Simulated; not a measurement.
# KI: Seebeck coefficient, conductivity and power factor with holes

KI in the cubic space group Pm3̄m; a = 4.121 Å, at 300 K. The bands were computed in Quantum ESPRESSO with LDA on 16 × 16 × 16 k-points. The Boltzmann equation is solved for rigid bands with a constant relaxation time τ. The cell was relaxed with the same functional.

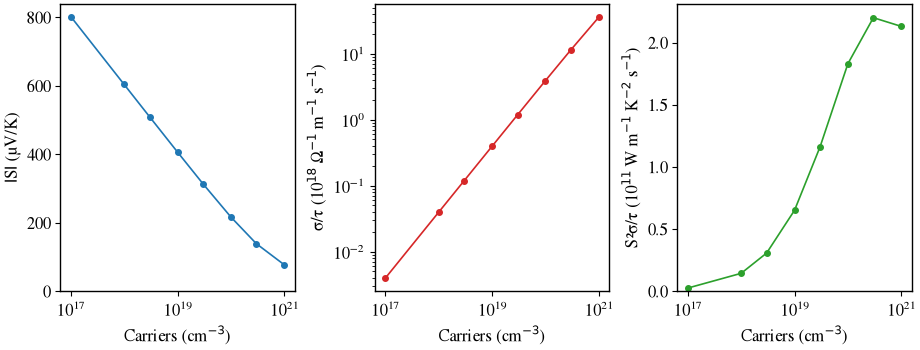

|S| falls with doping while the conductivity rises, so their combination S²σ has a best doping. Of the dopings shown, 3 × 10²⁰ cm⁻³ gives the largest S²σ/τ, 2.20 × 10¹¹ W m⁻¹ K⁻² s⁻¹, with |S| = 139 µV/K. To turn this into a power factor one needs τ, which these bands don't give: with τ = 10 fs it would be 22 µW cm⁻¹ K⁻². Dopants may not dissolve in such amounts. The bands have no spin–orbit coupling, which in a crystal with I shifts and splits the band edges somewhat. KI normally takes another structure (Fm3̄m).

Wall times in the study that this comes from, which may hold more runs than are used here (Quantum ESPRESSO's pw.x, LDA, KI, 2 atoms, cutoff 72 Ry), all on 4 MPI ranks of Arm Neoverse V1, shared host:

| run | k-mesh | dense mesh | runs | wall time |
| --- | --- | --- | --- | --- |
| SCF | 4×4×4 | – | 1 | 3.6 s |
| cell relaxation | 6×6×6 | – | 1 | 37 s |
| SCF | 6×6×6 | – | 1 | 5.9 s |
| states at fixed density | 16×16×16 | 16×16×16 | 1 | 52 s |
| bands at fixed density | – | – | 2 | 17 to 43 s each |

Each time is that of one step. Some steps read the files of earlier runs, which need not all be listed here.

[This study's Quantum ESPRESSO runs used version 7.5.]
